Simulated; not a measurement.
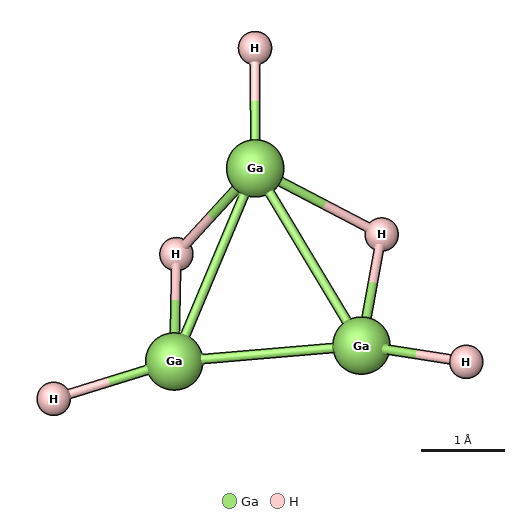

**Figure 1.** The input geometry (ball-and-stick view, seen at a tilt). Sticks mark near contacts. Bond lengths as drawn: Ga–Ga 2.33 to 2.55 Å and Ga–H 1.55 to 1.83 Å.

## Ga$_{3}$H$_{5}$: molecular dynamics

Ga$_{3}$H$_{5}$, computed with RKS revPBE/def2-SVP.

The geometry comes from this level: r2SCAN-D4/def2-SVP.

## Input file
```yaml
crystal:
  periodic: [false, false, false]
  atoms:
    - {symbol: Ga, position_ang: [-1.024113, -0.634424, 0.357157]}
    - {symbol: Ga, position_ang: [0.100771, 1.249677, -0.912877]}
    - {symbol: Ga, position_ang: [1.462127, -0.499153, -0.192547]}
    - {symbol: H, position_ang: [-2.154663, -1.102221, 1.336034]}
    - {symbol: H, position_ang: [2.483867, -1.650729, -0.368555]}
    - {symbol: H, position_ang: [-0.499157, 2.220399, -1.959952]}
    - {symbol: H, position_ang: [-0.921017, 1.183979, 0.483632]}
    - {symbol: H, position_ang: [0.552174, -0.767539, 1.257118]}
basis:
  gaussian: {orbitals: def2-SVP}
hamiltonian: {xc: {name: revPBE}}
md: {timestep: 0.5 fs, n_steps: 15, ensemble: nvt_langevin, temperature: 1500, initial_velocities: maxwell_boltzmann, friction: 0.01, seed: 813}
scf: {omitted_lower_state_checks: [starts]}
```

Command:
```bash
dft run in.yaml --threads 4 --pin off --events-out ev --progress --plain --max-ram 3916MiB
```

## Log
```
Functional definition: revPBE
  name "revPBE"
  cite "Zhang & Yang, Phys. Rev. Lett. 80, 890 (1998) doi:10.1103/PhysRevLett.80.890"
  cite "Perdew, Burke & Ernzerhof, Phys. Rev. Lett. 77, 3865 (1996) doi:10.1103/PhysRevLett.77.3865"
  parameter kappa = 1.245
  parameter beta = 0.06672455060314922
  exchange = pbe_x(kappa = kappa, mu = beta*pi^2/3)
  correlation = pbe_c(beta = beta)
these checks for a lower state are left out or cut short: starts
1355 factors; their error is unknown
mean field evaluation 1: about -157180.0652 eV, gradient 4.8e1 eV
mean field evaluation 2: about -157178.4496 eV, gradient 6.5e1 eV
mean field evaluation 4: about -157183.1252 eV, gradient 2.8e0 eV
mean field evaluation 8: about -157183.1493 eV, gradient 4.3e-2 eV
mean field evaluation 16: about -157183.0871 eV, gradient 3.2e-5 eV
mean field -157183.08710864 eV, -5776.3719087194 hartree, gradient 3.2e-5 eV, S^2 0.000000; 0 other end points of the search recorded, 0 dependent functions left out
the calculation of the forces begins
reference -157183.08716291 eV, -5776.3719107140 hartree; 49, 49 occupied and 72, 72 virtual orbitals, 1355 factors
md step     0: t =     0.00 fs  T =  1312.5 K  F+E_penalty+E_count = -157183.08710864 eV  E_kin = 1.357230 eV  (25 SCF iters)
these checks for a lower state are left out or cut short: starts, cluster_reference, orbital_swaps, neighbouring_geometries, increment
1355 factors; their error is unknown
mean field -157183.09584576 eV, -5776.3722298027 hartree, gradient 4.8e-5 eV, S^2 0.000000; 0 other end points of the search recorded, 0 dependent functions left out
[... from here on the field's lines of each further geometry are left out, up to the last ...]
md step     1: t =     0.50 fs  T =  1296.2 K  F+E_penalty+E_count = -157183.09584576 eV  E_kin = 1.340370 eV  (25 SCF iters)
md step     2: t =     1.00 fs  T =  1298.0 K  F+E_penalty+E_count = -157183.08382826 eV  E_kin = 1.342266 eV  (25 SCF iters)
md step     3: t =     1.50 fs  T =  1205.3 K  F+E_penalty+E_count = -157183.05671354 eV  E_kin = 1.246379 eV  (25 SCF iters)
md step     4: t =     2.00 fs  T =  1105.7 K  F+E_penalty+E_count = -157183.01915993 eV  E_kin = 1.143416 eV  (25 SCF iters)
md step     5: t =     2.50 fs  T =  1140.0 K  F+E_penalty+E_count = -157182.97394231 eV  E_kin = 1.178885 eV  (25 SCF iters)
md step     6: t =     3.00 fs  T =  1145.6 K  F+E_penalty+E_count = -157182.92150794 eV  E_kin = 1.184633 eV  (25 SCF iters)
md step     7: t =     3.50 fs  T =  1063.5 K  F+E_penalty+E_count = -157182.86947650 eV  E_kin = 1.099732 eV  (25 SCF iters)
md step     8: t =     4.00 fs  T =  1028.3 K  F+E_penalty+E_count = -157182.82355349 eV  E_kin = 1.063333 eV  (25 SCF iters)
md step     9: t =     4.50 fs  T =   992.6 K  F+E_penalty+E_count = -157182.78520576 eV  E_kin = 1.026469 eV  (25 SCF iters)
md step    10: t =     5.00 fs  T =  1010.8 K  F+E_penalty+E_count = -157182.75268208 eV  E_kin = 1.045216 eV  (25 SCF iters)
md step    11: t =     5.50 fs  T =   959.0 K  F+E_penalty+E_count = -157182.72310573 eV  E_kin = 0.991669 eV  (27 SCF iters)
md step    12: t =     6.00 fs  T =   895.1 K  F+E_penalty+E_count = -157182.69772002 eV  E_kin = 0.925617 eV  (27 SCF iters)
md step    13: t =     6.50 fs  T =   887.5 K  F+E_penalty+E_count = -157182.67703272 eV  E_kin = 0.917697 eV  (27 SCF iters)
md step    14: t =     7.00 fs  T =   945.8 K  F+E_penalty+E_count = -157182.66014081 eV  E_kin = 0.977987 eV  (28 SCF iters)
the calculation of the forces begins
reference -157182.64718038 eV, -5776.3557416539 hartree; 49, 49 occupied and 72, 72 virtual orbitals, 1355 factors
these checks for a lower state are left out or cut short: starts
1355 factors; their error is unknown
mean field -157182.64712537 eV, -5776.3557396327 hartree, gradient 6.0e-6 eV, S^2 0.000000; 0 other end points of the search recorded, 0 dependent functions left out
the calculation of the forces begins
reference -157182.64718038 eV, -5776.3557416539 hartree; 49, 49 occupied and 72, 72 virtual orbitals, 1355 factors
md step    15: t =     7.50 fs  T =   925.7 K  F+E_penalty+E_count = -157182.64712537 eV  E_kin = 0.957250 eV  (13 SCF iters)
```

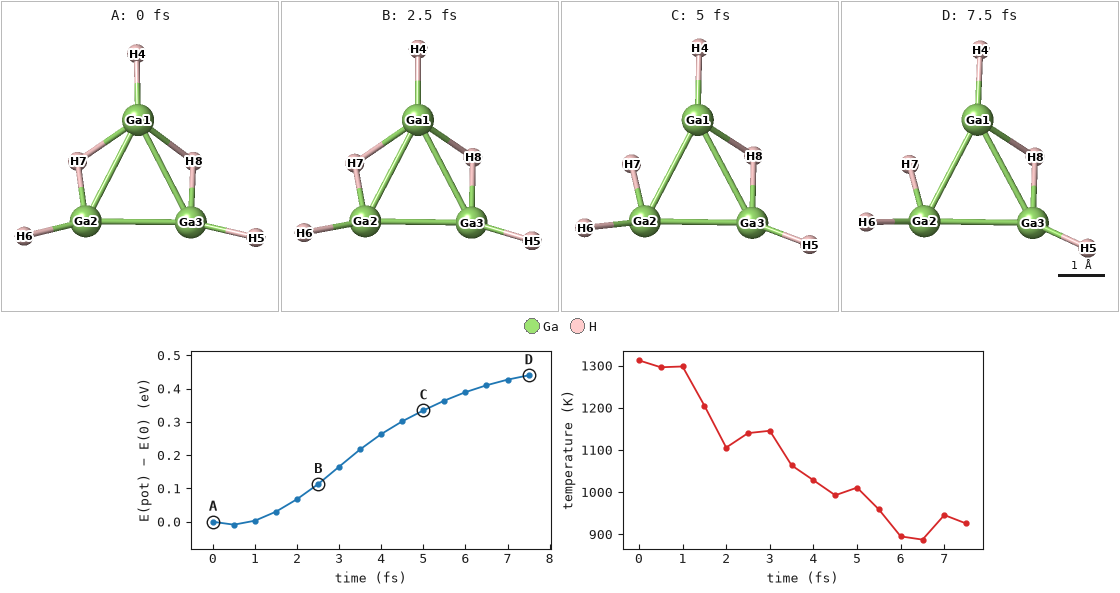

**Figure 2.** Frames of the molecular dynamics (ball-and-stick, seen at a tilt) above the curves, on which the letters mark them. The trajectory kept here has 16 frames over 7.5 fs. The temperature starts at 1312 K, ranges from 887 to 1312 K and averages 956 K over the second half. The potential energy ends 0.440 eV above its first value. After an unweighted best fit of the last frame on the first, the root-mean-square displacement is 0.25 Å.

```
Total energy: -157182.64718038 eV, -5776.3557416539 hartree
Atom 0 at    -1.029968    -0.657736     0.348010 Å, force    -0.731451    -0.130758     0.927323 eV/Å
Atom 1 at     0.063814     1.273701    -0.901007 Å, force    -0.923281     0.524160    -0.595042 eV/Å
Atom 2 at     1.502236    -0.516134    -0.184327 Å, force    -0.202925     0.049001    -0.010723 eV/Å
Atom 3 at    -2.150646    -1.227685     1.444854 Å, force     0.419349     0.234649    -0.531843 eV/Å
Atom 4 at     2.525702    -1.536808    -0.906697 Å, force    -0.283305     0.085490     0.590440 eV/Å
Atom 5 at    -0.816323     1.859203    -2.222966 Å, force     0.723276    -0.227962     0.942713 eV/Å
Atom 6 at    -0.960351     1.408137     0.613709 Å, force     0.343856    -0.523834    -0.583716 eV/Å
Atom 7 at     0.530552    -0.798892     1.442411 Å, force     0.654482    -0.010746    -0.739150 eV/Å
Dipole moment:     0.194556    -0.077937    -0.027058 e Å
Checks for a lower state left out: starts
```

## Trajectory as extended XYZ (Å, eV, eV/Å), 16 frames, from step=0 to step=15
```
8
Properties=species:S:1:pos:R:3:forces:R:3 step=0 time_fs=0.0 energy=-157183.08711 temperature=1312.5
Ga   -1.0241   -0.6344    0.3572   -0.2219  -0.2183  -0.1140
Ga    0.1008    1.2497   -0.9129    0.1115   0.2640  -0.1756
Ga    1.4621   -0.4992   -0.1925    0.3226  -0.0157  -0.0508
H    -2.1547   -1.1022    1.3360   -0.2322  -0.0998   0.2014
H     2.4839   -1.6507   -0.3686    0.1935  -0.2146  -0.0410
H    -0.4992    2.2204   -1.9600   -0.1073   0.1843  -0.1929
H    -0.9210    1.1840    0.4836   -0.0974   0.1321   0.1449
H     0.5522   -0.7675    1.2571    0.0312  -0.0320   0.2279
8
Properties=species:S:1:pos:R:3:forces:R:3 step=1 time_fs=0.5 energy=-157183.09585 temperature=1296.2
Ga   -1.0243   -0.6355    0.3564   -0.4825  -0.2752   0.1376
Ga    0.0983    1.2518   -0.9126    0.0232   0.3248  -0.2177
Ga    1.4654   -0.5005   -0.1922    0.0849   0.1358   0.0652
H    -2.1676   -1.1195    1.3587    0.0162   0.0155  -0.0384
H     2.4823   -1.6373   -0.3976    0.2929  -0.3449  -0.0281
H    -0.5165    2.2003   -1.9881   -0.0360   0.0925  -0.0783
H    -0.9197    1.2018    0.4942   -0.0664   0.0656   0.0847
H     0.5346   -0.7704    1.2787    0.1677  -0.0141   0.0751
8
Properties=species:S:1:pos:R:3:forces:R:3 step=2 time_fs=1.0 energy=-157183.08383 temperature=1298.0
Ga   -1.0244   -0.6369    0.3557   -0.6714  -0.3062   0.3482
Ga    0.0959    1.2539   -0.9123   -0.0678   0.3825  -0.2555
Ga    1.4685   -0.5021   -0.1921   -0.1381   0.2877   0.1703
H    -2.1782   -1.1346    1.3792    0.2029   0.1054  -0.2261
H     2.4813   -1.6234   -0.4278    0.3916  -0.4729  -0.0227
H    -0.5357    2.1793   -2.0151    0.0360   0.0085   0.0358
H    -0.9177    1.2213    0.5064   -0.0324  -0.0047   0.0161
H     0.5203   -0.7717    1.3017    0.2793  -0.0004  -0.0662
8
Properties=species:S:1:pos:R:3:forces:R:3 step=3 time_fs=1.5 energy=-157183.05671 temperature=1205.3
Ga   -1.0247   -0.6385    0.3550   -0.8099  -0.3222   0.5318
Ga    0.0935    1.2558   -0.9119   -0.1585   0.4372  -0.2906
Ga    1.4714   -0.5038   -0.1920   -0.3279   0.4204   0.2609
H    -2.1874   -1.1469    1.3985    0.3488   0.1760  -0.3774
H     2.4812   -1.6097   -0.4603    0.4746  -0.5811  -0.0212
H    -0.5560    2.1582   -2.0399    0.1063  -0.0642   0.1442
H    -0.9154    1.2418    0.5190    0.0020  -0.0739  -0.0549
H     0.5099   -0.7711    1.3247    0.3647   0.0078  -0.1929
8
Properties=species:S:1:pos:R:3:forces:R:3 step=4 time_fs=2.0 energy=-157183.01916 temperature=1105.7
Ga   -1.0251   -0.6401    0.3540   -0.9229  -0.3313   0.6891
Ga    0.0912    1.2575   -0.9113   -0.2508   0.4885  -0.3271
Ga    1.4742   -0.5053   -0.1918   -0.4754   0.5223   0.3320
H    -2.1958   -1.1568    1.4161    0.4670   0.2324  -0.5037
H     2.4809   -1.5982   -0.4935    0.5324  -0.6590  -0.0196
H    -0.5769    2.1367   -2.0631    0.1764  -0.1265   0.2485
H    -0.9145    1.2620    0.5308    0.0379  -0.1377  -0.1246
H     0.5006   -0.7706    1.3448    0.4355   0.0113  -0.2946
8
Properties=species:S:1:pos:R:3:forces:R:3 step=5 time_fs=2.5 energy=-157182.97394 temperature=1140.0
Ga   -1.0257   -0.6417    0.3530   -1.0068  -0.3357   0.8256
Ga    0.0888    1.2589   -0.9108   -0.3527   0.5447  -0.3741
Ga    1.4768   -0.5067   -0.1914   -0.5871   0.5916   0.3911
H    -2.2024   -1.1653    1.4324    0.5578   0.2753  -0.6066
H     2.4807   -1.5886   -0.5269    0.5650  -0.7065  -0.0164
H    -0.5984    2.1151   -2.0875    0.2534  -0.1910   0.3668
H    -0.9150    1.2813    0.5431    0.0777  -0.1944  -0.1991
H     0.4927   -0.7722    1.3640    0.4926   0.0160  -0.3874
8
Properties=species:S:1:pos:R:3:forces:R:3 step=6 time_fs=3.0 energy=-157182.92151 temperature=1145.6
Ga   -1.0264   -0.6434    0.3520   -1.0671  -0.3365   0.9472
Ga    0.0862    1.2603   -0.9101   -0.4564   0.5988  -0.4227
Ga    1.4795   -0.5084   -0.1911   -0.6835   0.6508   0.4431
H    -2.2072   -1.1730    1.4476    0.6288   0.3083  -0.6913
H     2.4814   -1.5782   -0.5613    0.5886  -0.7426  -0.0143
H    -0.6208    2.0934   -2.1116    0.3319  -0.2508   0.4893
H    -0.9172    1.2995    0.5565    0.1210  -0.2476  -0.2785
H     0.4874   -0.7740    1.3824    0.5367   0.0196  -0.4727
8
Properties=species:S:1:pos:R:3:forces:R:3 step=7 time_fs=3.5 energy=-157182.86948 temperature=1063.5
Ga   -1.0269   -0.6452    0.3512   -1.1085  -0.3325   1.0393
Ga    0.0835    1.2616   -0.9091   -0.5515   0.6386  -0.4647
Ga    1.4820   -0.5100   -0.1907   -0.7334   0.6699   0.4718
H    -2.2106   -1.1803    1.4590    0.6783   0.3308  -0.7520
H     2.4854   -1.5681   -0.5964    0.5726  -0.7358  -0.0001
H    -0.6433    2.0705   -2.1341    0.4042  -0.2950   0.5993
H    -0.9213    1.3169    0.5689    0.1644  -0.2979  -0.3527
H     0.4833   -0.7769    1.3981    0.5739   0.0218  -0.5408
8
Properties=species:S:1:pos:R:3:forces:R:3 step=8 time_fs=4.0 energy=-157182.82355 temperature=1028.3
Ga   -1.0272   -0.6467    0.3505   -1.1295  -0.3281   1.1057
Ga    0.0809    1.2633   -0.9082   -0.6329   0.6582  -0.4980
Ga    1.4847   -0.5114   -0.1901   -0.7256   0.6360   0.4708
H    -2.2114   -1.1880    1.4671    0.7084   0.3468  -0.7920
H     2.4904   -1.5618   -0.6322    0.5061  -0.6744   0.0340
H    -0.6655    2.0452   -2.1547    0.4665  -0.3192   0.6895
H    -0.9272    1.3332    0.5789    0.2057  -0.3425  -0.4151
H     0.4816   -0.7803    1.4111    0.6014   0.0232  -0.5949
8
Properties=species:S:1:pos:R:3:forces:R:3 step=9 time_fs=4.5 energy=-157182.78521 temperature=992.6
Ga   -1.0275   -0.6483    0.3499   -1.1307  -0.3209   1.1470
Ga    0.0784    1.2649   -0.9072   -0.7018   0.6601  -0.5220
Ga    1.4874   -0.5125   -0.1894   -0.6741   0.5619   0.4411
H    -2.2084   -1.1958    1.4730    0.7175   0.3559  -0.8132
H     2.4956   -1.5587   -0.6694    0.4019  -0.5730   0.0882
H    -0.6875    2.0184   -2.1721    0.5192  -0.3261   0.7585
H    -0.9340    1.3480    0.5866    0.2431  -0.3808  -0.4645
H     0.4816   -0.7840    1.4210    0.6248   0.0229  -0.6350
8
Properties=species:S:1:pos:R:3:forces:R:3 step=10 time_fs=5.0 energy=-157182.75268 temperature=1010.8
Ga   -1.0277   -0.6497    0.3494   -1.1113  -0.3088   1.1638
Ga    0.0760    1.2665   -0.9060   -0.7651   0.6572  -0.5456
Ga    1.4900   -0.5134   -0.1886   -0.5811   0.4510   0.3821
H    -2.2014   -1.2035    1.4764    0.7050   0.3571  -0.8138
H     2.5030   -1.5565   -0.7088    0.2634  -0.4366   0.1652
H    -0.7107    1.9921   -2.1862    0.5698  -0.3266   0.8169
H    -0.9405    1.3619    0.5931    0.2751  -0.4157  -0.5024
H     0.4836   -0.7889    1.4284    0.6443   0.0224  -0.6663
8
Properties=species:S:1:pos:R:3:forces:R:3 step=11 time_fs=5.5 energy=-157182.72311 temperature=959.0
Ga   -1.0279   -0.6510    0.3489   -1.0771  -0.2954   1.1645
Ga    0.0735    1.2682   -0.9049   -0.8205   0.6511  -0.5703
Ga    1.4925   -0.5140   -0.1876   -0.4701   0.3281   0.3047
H    -2.1926   -1.2111    1.4774    0.6808   0.3534  -0.7997
H     2.5114   -1.5544   -0.7496    0.1126  -0.2889   0.2572
H    -0.7345    1.9670   -2.1972    0.6176  -0.3226   0.8647
H    -0.9466    1.3747    0.5976    0.3007  -0.4466  -0.5275
H     0.4889   -0.7930    1.4345    0.6560   0.0208  -0.6937
8
Properties=species:S:1:pos:R:3:forces:R:3 step=12 time_fs=6.0 energy=-157182.69772 temperature=895.1
Ga   -1.0283   -0.6523    0.3485   -1.0259  -0.2763   1.1479
Ga    0.0711    1.2698   -0.9038   -0.8606   0.6332  -0.5854
Ga    1.4950   -0.5144   -0.1867   -0.3693   0.2186   0.2228
H    -2.1837   -1.2174    1.4752    0.6462   0.3425  -0.7698
H     2.5180   -1.5525   -0.7904   -0.0237  -0.1560   0.3507
H    -0.7557    1.9419   -2.2062    0.6535  -0.3093   0.8990
H    -0.9520    1.3849    0.6019    0.3208  -0.4701  -0.5480
H     0.4972   -0.7960    1.4392    0.6590   0.0174  -0.7172
8
Properties=species:S:1:pos:R:3:forces:R:3 step=13 time_fs=6.5 energy=-157182.67703 temperature=887.5
Ga   -1.0288   -0.6539    0.3483   -0.9534  -0.2453   1.1071
Ga    0.0686    1.2712   -0.9028   -0.8875   0.6039  -0.5919
Ga    1.4975   -0.5148   -0.1859   -0.2923   0.1360   0.1439
H    -2.1750   -1.2223    1.4684    0.5964   0.3212  -0.7181
H     2.5223   -1.5493   -0.8299   -0.1325  -0.0515   0.4373
H    -0.7753    1.9156   -2.2138    0.6802  -0.2879   0.9228
H    -0.9551    1.3932    0.6069    0.3327  -0.4883  -0.5656
H     0.5074   -0.7983    1.4427    0.6564   0.0121  -0.7356
8
Properties=species:S:1:pos:R:3:forces:R:3 step=14 time_fs=7.0 energy=-157182.66014 temperature=945.8
Ga   -1.0294   -0.6557    0.3481   -0.8586  -0.1991   1.0347
Ga    0.0661    1.2725   -0.9018   -0.9084   0.5682  -0.5996
Ga    1.4999   -0.5154   -0.1850   -0.2397   0.0823   0.0655
H    -2.1646   -1.2257    1.4580    0.5241   0.2868  -0.6411
H     2.5248   -1.5434   -0.8691   -0.2158   0.0251   0.5167
H    -0.7962    1.8882   -2.2195    0.7058  -0.2620   0.9400
H    -0.9569    1.4004    0.6106    0.3368  -0.5043  -0.5741
H     0.5182   -0.7995    1.4436    0.6557   0.0030  -0.7421
8
Properties=species:S:1:pos:R:3:forces:R:3 step=15 time_fs=7.5 energy=-157182.64712 temperature=925.7
Ga   -1.0300   -0.6577    0.3480   -0.7315  -0.1308   0.9273
Ga    0.0638    1.2737   -0.9010   -0.9233   0.5242  -0.5950
Ga    1.5022   -0.5161   -0.1843   -0.2029   0.0490  -0.0107
H    -2.1506   -1.2277    1.4449    0.4193   0.2346  -0.5318
H     2.5257   -1.5368   -0.9067   -0.2833   0.0855   0.5904
H    -0.8163    1.8592   -2.2230    0.7233  -0.2280   0.9427
H    -0.9604    1.4081    0.6137    0.3439  -0.5238  -0.5837
H     0.5306   -0.7989    1.4424    0.6545  -0.0107  -0.7391
```

## Summary

| quantity | value |
| --- | --- |
| outcome | finished |
| mean temperature over the second half | 956 K |
| trajectory | 15 steps, 7.5 fs |
| ensemble | nvt_langevin |
| temperature in the input | 1500 K |
| time step | 0.5 fs |
| potential energy (last step) | −157182.6472 eV |
| SCF solution under orbital rotations (last step) | stable |
| largest force (length of the vector) (last step) | 1.217 eV/Å |
| dipole moment (last step) | 1.02 D |
| hardware | 4 threads of Arm Neoverse V2, 95 GiB of memory available, shared host |
| wall time | 20 s (CPU time 72 s) |
| peak memory | 0.19 GiB |

So short a trajectory is not equilibrated. The logged temperature at the start can lie below the typed one, since it is counted over all degrees of freedom. The temperature stays far from the 1500 K of the thermostat over the second half: the run isn't equilibrated.
